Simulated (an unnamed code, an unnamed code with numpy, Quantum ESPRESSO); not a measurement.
# NaHO: band edges in two programs, part 4 of 4

Aim: do two plane-wave programs agree on the gap, masses and deformation potentials of NaHO?

Quantum ESPRESSO 7.5 and the unnamed code; DFT PBEsol, scalar-relativistic, plane waves, GBRV ultrasoft pseudopotentials (the session's first sound run).

So far, electron density-of-states mass at 300 K (m_e): step 5 (transport from the interpolated bands, Quantum ESPRESSO) 0.435.

**8. Modes, infrared intensities and the static constant, Quantum ESPRESSO**

The dynamical matrix is diagonalised with the sum rule, and the modes' dipoles give the ionic part of the static constant.

File dynmat.in:

```
&INPUT
  fildyn = 'g.dyn'
  asr    = 'simple'
  fileig = 'dynmat.eig'
  lperm  = .true.
/
```

Run with:

```bash
$ dynmat.x -in dynmat.in > dynmat.out
```

Numbers of over 12 decimals in the logs are rounded to 6 here.

The log of the run:

```text
[banner, memory and clock lines left out]
Program DYNMAT v.7.5

     Reading Dynamical Matrix from file g.dyn
     ...Force constants read
     ...epsilon and Z* read
     A direction for q was not specified:TO-LO splitting will be absent

     Polarizability (A^3 units)
     multiply by 0.665377 for Clausius-Mossotti correction
         3.749340   -0.000000   -0.000000
        -0.000000    3.749340   -0.000000
        -0.000000   -0.000000    3.352024

     IR activities are in (D/A)^2/amu units

# mode   [cm-1]    [THz]      IR
    1     -0.00   -0.0000    0.0000
    2     -0.00   -0.0000    0.0000
    3      0.00    0.0000    0.0000
    4    142.80    4.2810    2.4037
    5    218.88    6.5619    4.3143
    6    218.88    6.5619    4.3143
    7    713.95   21.4037    2.4641
    8    713.95   21.4037    2.4641
    9   3737.21  112.0388    0.9833

Electronic dielectric permittivity tensor (relative, adimensional)
         2.563968   -0.000000   -0.000000
        -0.000000    2.563968   -0.000000
        -0.000000   -0.000000    2.398235

 ... with zone-center polar mode contributions
         9.281610    0.000000    0.000000
         0.000000    9.281610   -0.000000
         0.000000   -0.000000   10.748766

0     0.000000   0.000000   )
 (  0.000002   0.000000     0.999242   0.000000     0.000000   0.000000   )
 ( -0.000000   0.000000    -0.008301   0.000000    -0.000000   0.000000   )
     freq (    9) =     112.038828 [THz] =    3737.213027 [cm-1]
 (  0.000000   0.000000     0.000000   0.000000    -0.000096   0.000000   )
 (  0.000000   0.000000     0.000000   0.000000    -0.998012   0.000000   )
 ( -0.000000   0.000000    -0.000000   0.000000     0.063017   0.000000   )
 **************************************************************************
```

Unit eigenvectors of the mass-weighted matrix after the sum rule; no LO-TO term. The modes at Γ (shares of kinetic energy by element, %):

```tsv
mode	frequency (cm⁻¹)	symmetry	Na %	H %	O %
1	0.0	A_1 L_1 I+R	57	3	40
2	0.0	E L_3 I+R	57	3	40
3	0.0	E L_3 I+R	57	3	40
4	142.8	A_1 L_1 I+R	43	3	54
5	218.9	E L_3 I+R	39	1	60
6	218.9	E L_3 I+R	39	1	60
7	714.0	E L_3 I+R	3	97	0
8	714.0	E L_3 I+R	3	97	0
9	3737.2	A_1 L_1 I+R	0	94	6
```

Each mode apart, no LO-TO term. Infrared lines, with heights relative to the strongest:

```tsv
position (cm⁻¹)	lines merged	label	IR intensity, relative
143	1	A_1 L_1 I+R	28
219	2	E L_3 I+R	100
714	2	E L_3 I+R	57
3737	1	A_1 L_1 I+R	11
```

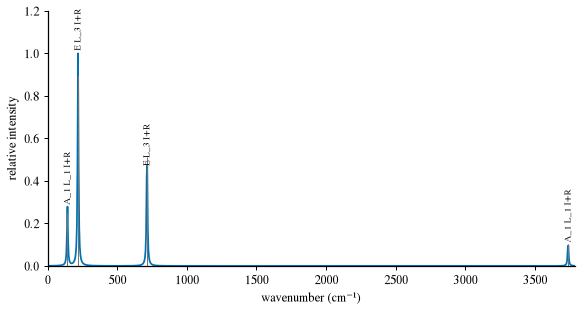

The infrared spectrum, broadened with Lorentzians of width 8 cm⁻¹; bars mark the lines.

ε₀ (ions relaxed, fixed cell):

```
 9.28  0.00  0.00
 0.00  9.28  0.00
 0.00  0.00 10.75
```

**9. Bands over the whole zone, the unnamed code**

This step: DFT PBEsol, scalar-relativistic, plane waves, PAW (unnamed code).

File input.yaml:

```yaml
crystal:
  lattice:
    - [1.8785857217, 1.0846019721, 2.464247076]
    - [-1.8785857217, 1.0846019721, 2.464247076]
    - [0.0, -2.1692039443, 2.464247076]
  atoms:
    - { symbol: Na, position: [0.0188133632, 0.0188133632, 0.0188133632] }
    - { symbol: H, position: [0.6130442158, 0.6130442158, 0.6130442158] }
    - { symbol: O, position: [0.481347421, 0.481347421, 0.481347421] }
kpoints:
  mp_grid: { grid: [9, 9, 9] }
  band_path:
    path:
      - [[0.0, 0.0, 0.0], [0.5, 0.5, 0.5], [0.70418732, 0.29581268, 0.5]]
      - [[0.5, -0.29581268, 0.29581268], [0.5, 0.0, 0.0], [0.0, 0.0, 0.0], [0.39790634, -0.39790634, 0.0]]
      - [[0.60209366, 0.0, 0.39790634], [0.5, 0.0, 0.5], [0.0, 0.0, 0.0]]
    npoints: 8
hamiltonian:
  xc: pbesol
scf:
  occupations: { method: gaussian, width: 0.01 }
  n_extra_bands: 9
output:
  eigenvalues: true
  boltztrap: { nscf_kmesh: [12, 12, 12] }
checkpoint:
  read: start.run
  write: ck
  compress: false
  write_wavefunctions: false
  write_every: 100000
```

Run with:

```bash
$ dft run input.yaml --threads 4 --pin off --max-ram 9216MiB --backend cpu --events-out ev --progress --plain --runs-dir out
```

The log of the run:

```text
Warning: checkpoint.read: basis.xc_grid differs: saved 2, current 1 (points along each axis for each point of the dense box; where the key is left out runs that use forces, runs that use the stress, dielectric runs by a finite field, finite-displacement phonons, runs of phonons.displacement_patterns under a GGA or a meta-GGA, phonons by method: dfpt, dielectric runs by the response, runs on support functions, runs on [...]
[...]
--- Band table (eV; the first three rows and the last of 85) ---
  k-point 0: bands = [... 4 lower, -15.0731, -1.1848, 2.0864, 2.0864, 5.4685, 15.2610, 15.2610, 15.7710, ... 5 higher]
  k-point 1: bands = [... 4 lower, -15.0253, -1.2736, 1.7961, 2.0745, 5.9125, 14.3060, 15.4095, 16.3376, ... 5 higher]
  k-point 2: bands = [... 4 lower, -14.9043, -1.5222, 1.2893, 2.0446, 6.8593, 13.1104, 15.7676, 16.8275, ... 5 higher]
  k-point 84: bands = [... 4 lower, -14.4674, -3.0784, 1.3980, 1.4813, 9.5081, 12.4083, 14.8933, 15.6256, ... 5 higher]
[key lines of the parts left out:]
SCF converged after 2 iterations
Free energy (F): -2053.701042 eV
Fermi energy:    3.777456 eV
```

The job ended after 2 s (4 threads; peak memory 0.31 GiB; 7.3 s of CPU time).

Numbers from this step:

```yaml
free_energy: -2053.7010 eV
energy_per_atom: -684.5670 eV
gap_on_the_ground_state_mesh: 3.382 eV
direct_gap_on_the_ground_state_mesh: 3.382 eV
```

The electronic bands at the labelled points (eV, zero at the Fermi level of the run; v1 is the highest filled band, c1 the lowest empty one):

```tsv
point	v3	v2	v1	c1
Γ	-4.96	-1.69	-1.69	1.69
T	-6.93	-2.29	-2.29	5.53
H2	-6.38	-2.65	-2.52	6.64
jump to H0	-6.38	-2.65	-2.52	6.64
L	-5.87	-3.04	-1.79	4.79
Γ	-4.96	-1.69	-1.69	1.69
S0	-6.14	-2.80	-2.30	6.29
jump to S2	-6.14	-2.80	-2.30	6.29
F	-6.26	-2.53	-2.36	6.38
Γ	-4.96	-1.69	-1.69	1.69
```

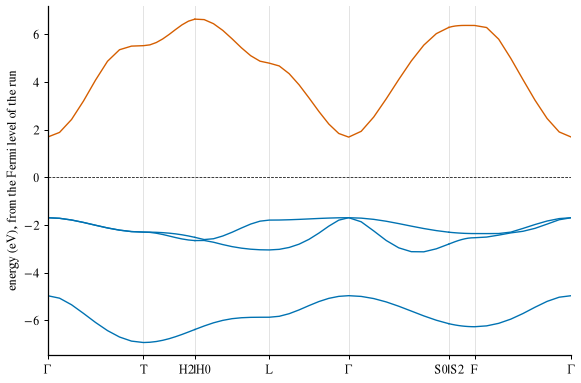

Electronic bands along the path; lines of filled and empty bands in two colours.

On this path the gap is direct, 3.38 eV, with the valence top at Γ and the conduction bottom at Γ.

**10. Effective masses, the unnamed code**

input.yaml, the sections that differ from step 9:

```yaml
kpoints:
  mp_grid: { grid: [9, 9, 9] }
output:
  eigenvalues: true
  eigenstates:
    kpoints:
      - [0.0, 0.0, 0.0]
      - [0.00239189, -0.00239189, 0.0]
      - [0.001380958, 0.001380958, -0.002761916]
      - [0.003137577, 0.003137577, 0.003137577]
      - [0.002667806, -0.000714837, -0.00195297]
      - [0.000714837, -0.002667806, 0.00195297]
      - [0.003909923, 0.00052728, 0.002218602]
      - [-0.00052728, -0.003909923, -0.002218602]
      [... 98 more points cut here ...]
# crystal, hamiltonian, scf, checkpoint: as in step 9
```

The log of the run:

```text
[...]
Crystal: 3 atoms, lattice volume = 30.126 Å³
Basis set: ecut = 420 eV, 603 PW (Γ)
Bands: 17, of which v1, the nominal top of the filled ones, is band 8 counted from 1 (7 counted from 0)
Symmetry: 6 space group operations
[...]
k-points: 85 of 729 (time reversal used)
[...]
--- Band table (eV; the first three rows and the last of 85) ---
  k-point 0: bands = [... 4 lower, -15.0731, -1.1848, 2.0864, 2.0864, 5.4685, 15.2610, 15.2610, 15.7710, ... 5 higher]
  k-point 1: bands = [... 4 lower, -15.0253, -1.2736, 1.7961, 2.0745, 5.9125, 14.3060, 15.4095, 16.3376, ... 5 higher]
  k-point 2: bands = [... 4 lower, -14.9043, -1.5222, 1.2893, 2.0446, 6.8593, 13.1104, 15.7676, 16.8275, ... 5 higher]
  k-point 84: bands = [... 4 lower, -14.4674, -3.0784, 1.3980, 1.4813, 9.5081, 12.4083, 14.8933, 15.6256, ... 5 higher]
[key lines of the parts left out:]
SCF converged after 2 iterations
Free energy (F): -2053.701042 eV
Fermi energy:    3.777456 eV
```

The job ended after 1.4 s (4 threads; peak memory 0.31 GiB; 5 s of CPU time).

Numbers from this step:

```
gap                             : 3.382 eV
least direct gap at the extrema : 3.382 eV
```

Principal masses from central differences at 0.008 and 0.03 1/Å; none where several bands meet, where no mass tensor could be fitted or where the gap at the point is too small for a parabola. Band extrema:

```tsv
band	point	k1	k2	k3	valleys in the zone	degeneracy	E - E_VBM (eV)	direct gap there (eV)	m1 (m_e)	m2 (m_e)	m3 (m_e)	DOS mass of one valley (m_e)	conductivity mass (m_e)	non-parabolicity (1/eV)
conduction	Γ	0	0	0	1	1	3.382	3.382	0.408	0.408	0.481	0.431	0.43	-
valence	Γ	0	0	0	1	2	0	3.382	-	-	-	-	-	-
```

Cartesian directions of the cell. Directional masses, by row:

```tsv
band	point	branch from the edge	offset from the edge (eV)	m along 100 (m_e)	m along 010 (m_e)	m along 001 (m_e)	m along 110 (m_e)	m along 101 (m_e)	m along 011 (m_e)	m along 111 (m_e)
conduction	Γ	1	0	0.408	0.408	0.481	0.408	0.442	0.442	0.43
valence	Γ	1	0	5.89	5.9	3.76	5.9	5.46	2.58	12.8
valence	Γ	2	0	0.563	0.563	3.76	0.563	0.95	1.18	0.719
```

The refined gap is 3.382 eV, within a few meV of the value on the ground-state mesh.

**11. Transport from the interpolated bands, the unnamed code**

This step: DFT PBEsol, scalar-relativistic, plane waves, PAW (unnamed code with numpy post-processing).

This step gave:

```
hole density-of-states mass at 300 K     : 8.28 m_e, all valleys
electron density-of-states mass at 300 K : 0.433 m_e, all valleys; rough where light
gap used                                 : 3.382 eV
```

Mean of the diagonal. Table of Seebeck coefficient by n-type doping:

```tsv
n-type doping (cm^-3)	300 K (μV/K)	600 K (μV/K)	900 K (μV/K)
1.0e17	-584	-675	-729
1.0e18	-386	-477	-531
3.0e18	-294	-383	-436
1.0e19	-197	-282	-334
3.0e19	-	-195	-244
1.0e20	-	-113	-153
3.0e20	-31.7	-60.4	-88
1.0e21	-11.6	-29.4	-44
```

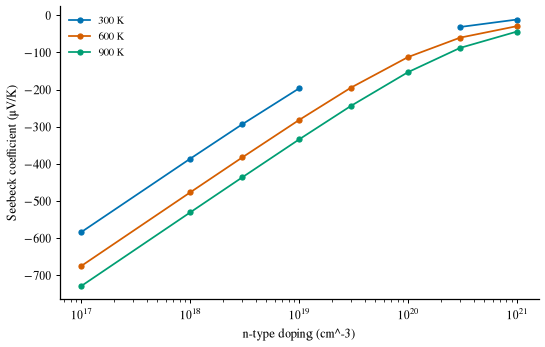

Seebeck coefficient against n-type doping.

Mean of the diagonal. Seebeck coefficient against p-type doping:

```tsv
p-type doping (cm^-3)	300 K (μV/K)	600 K (μV/K)	900 K (μV/K)
1.0e17	966	1054	1095
1.0e18	768	855	897
3.0e18	673	761	802
1.0e19	570	657	698
3.0e19	475	562	604
1.0e20	373	459	500
3.0e20	281	365	406
1.0e21	188	264	303
```

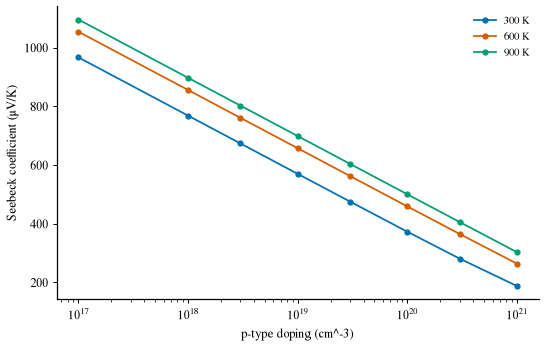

Seebeck coefficient against p-type doping.

Settings: bands on 12×12×12 points, 1105 star functions (5 a point), sums on 63×63×63; no shift of the gap.

The thermal density-of-states mass of electrons, 0.43 mₑ, agrees with 0.43 mₑ from the curvature and the valley count.

**12. Deformation potentials, the unnamed code**

Numbers from this step:

- modulus for uniform scaling (Voigt): 31.7 GPa
- conduction volume potential: -1.942 eV, from the deepest semicore band
- valence volume potential: 1.606 eV, from the deepest semicore band
- longitudinal constants: 35.2, 35.2, 48.8 GPa, along x, y and z of the run's Cartesian frame, ions relaxed
- effective acoustic potentials: 1.87, 1.73 eV, electrons and holes, as the scattering model takes them: the volume part, with a shear part where a uniaxial potential or b and d were obtained; below cubic symmetry the r.m.s. over the strain directions that were run, each counted once
- bulk modulus: 30.8 GPa
- volume deformation potential of the gap: -3.548 eV, dE_gap/dlnV
- pressure coefficient of the gap: 109.8 meV/GPa

Central differences at +-0.005; hydro per unit volume strain; mean over a degenerate set; potential at the nuclei: smooth potential under a Gaussian of 0.2 Å, mean over atoms; neither reference gives absolute potentials. Deformation, by row:

```tsv
strain	band	point	kx (Å⁻¹)	ky (Å⁻¹)	kz (Å⁻¹)	dE/d(strain), from the electrostatic potential at the nuclei (eV)	the same from the deepest semicore band (eV)	lowest branch less the mean (eV)	highest branch less the mean (eV)
hydro	conduction	Γ	0	0	0	-3.618	-1.942	-	-
hydro	valence	Γ	0	0	0	-0.069	1.606	0	0
xx	conduction	Γ	0	0	0	-4.054	-1.783	-	-
xx	valence	Γ	0	0	0	-0.089	2.182	-0.729	0.729
zz	conduction	Γ	0	0	0	-2.543	-1.948	-	-
zz	valence	Γ	0	0	0	0.224	0.819	0	0
```

One per cent more volume, by uniform scaling, moves the gap of 3.38 eV by -35 meV.

**13. Zone-centre phonons and dielectric response, the unnamed code**

The force constants come from the linear response of the density to a displacement.

This step: DFT PBEsol, scalar-relativistic, plane waves, PAW (unnamed code).

input.yaml, the sections that differ from step 10:

```yaml
scf:
  occupations: { method: fixed }
output:
  eigenvalues: true
phonons:
  method: dfpt
  dielectric: true
  rigid_motions: translations
# crystal, kpoints, hamiltonian: as in step 10
# checkpoint: removed
```

The log of the run:

```text
[...]
Crystal: 3 atoms, lattice volume = 30.126 Å³
Basis set: ecut = 420 eV, 603 PW (Γ), exchange–correlation on 48×48×48 points (8 copies of the dense FFT grid, shifted against one another)
Bands: 12, of which v1, the nominal top of the filled ones, is band 8 counted from 1 (7 counted from 0)
Symmetry: 6 space group operations
k-points: 205 of 729 (irreducible under 2 space group operations, time reversal used)
[...]
optical modes at Γ + LO–TO along q̂ = [1.0000, 0.0000, 0.0000]:
      ω (cm⁻¹)  modes    IR ((D/Å)²/amu)
[...]
optical modes at Γ + LO–TO along q̂ = [0.0000, 1.0000, 0.0000]:
      ω (cm⁻¹)  modes    IR ((D/Å)²/amu)
[...]
optical modes at Γ + LO–TO along q̂ = [0.0000, 0.0000, 1.0000]:
      ω (cm⁻¹)  modes    IR ((D/Å)²/amu)
        213.68      2             8.5683
        300.55      1             2.3869
        710.22      2             5.0084
       3646.89      1             0.8044
[key lines of the parts left out:]
SCF converged after 8 iterations
Free energy (F): -2053.701023 eV
Fermi energy:    2.086358 eV
```

Elapsed: 12 s, on 4 threads; peak memory 0.51 GiB.

This step gave:

| Item | Value |
| --- | --- |
| VBM k | 0, 0, 0 |
| CBM k | 0, 0, 0 |
| point group | 3m |

ε∞:

```
2.56 0.00 0.00
0.00 2.56 0.00
0.00 0.00 2.37
```

ε₀ (ions relaxed, fixed cell):

```
 9.55  0.00  0.00
 0.00  9.55  0.00
 0.00  0.00 11.30
```

Born charge (rows field, columns displacement) (e), principal values of the symmetric part by kind of site:

```tsv
atom	atoms with these values	low	middle	high	mean
Na1	1	1.01	1.02	1.02	1.01
H2	1	0.12	0.36	0.36	0.28
O3	1	-1.38	-1.38	-1.13	-1.30
```

In full for Na1:

```
1.02 0.00 0.00
0.00 1.02 0.00
0.00 0.00 1.01
```

The ions raise the dielectric constant from 2.50 to 10.1, as means over the axes. At Γ itself the modes leave out the LO-TO term; with it the longitudinal polar modes lie above their transverse partners.

**14. What came out**

```json
{"gap": "3.36 (Quantum ESPRESSO), 3.38 (unnamed code) eV", "electron conductivity mass": "0.428 (Quantum ESPRESSO), 0.43 (unnamed code) mₑ", "Seebeck, n-type 1e19 cm⁻³, 300 K": "-196 (Quantum ESPRESSO), -197 (unnamed code) µV/K", "Seebeck, p-type 1e19 cm⁻³, 300 K": "565 (Quantum ESPRESSO), 570 (unnamed code) µV/K", "volume deformation potential of the gap": "-3.47 (Quantum ESPRESSO), -3.55 (unnamed code) eV", "pressure coefficient of the gap": "103 (Quantum ESPRESSO), 110 (unnamed code) meV/GPa", "bulk modulus": "32.2 (Quantum ESPRESSO), 30.8 (unnamed code) GPa", "ε∞": "2.51 (Quantum ESPRESSO), 2.50 (unnamed code)", "static dielectric constant": "9.77 (Quantum ESPRESSO), 10.1 (unnamed code)"}
```

In words: The gaps differ by 25 meV. Among the quantities of the table that exceed 0.2 in their units, and the masses, the largest relative difference is in the pressure coefficient of the gap (6 %), and the median over these 9 is 0.9 %. The programs use different potentials, which explains part of the differences. Potentials of a single edge depend on each program's reference level, so only differences of edges are ranked here. The runs shown took, of CPU time, 59 s in the unnamed code, on shared hosts. The structure was relaxed in Quantum ESPRESSO beforehand. The strained runs behind the potentials are not shown. Semilocal functionals usually give gaps that are too small, and light masses that are too light along with them. An elastic constant combination is negative: this structure is mechanically unstable. Heavy hole masses rest on level differences of a few meV, which the changing plane-wave count disturbs at this cutoff; they can be off by a quarter. Below cubic symmetry pressure strains the axes unequally, so the pressure coefficient is built from the potentials along the axes and differs from −a/B.

[Launcher and loader lines and one remark on files are left out of these logs.]

[Logs are printed without paths, hosts, clocks, repeated set-up lines and the standing remarks that a program may print on its own settings, such as how far it seeks lower states.]

[Hosts, paths, dates, database ids (printed as entryN), source tags and the programs' standing remarks are cut or masked in the printed files.]
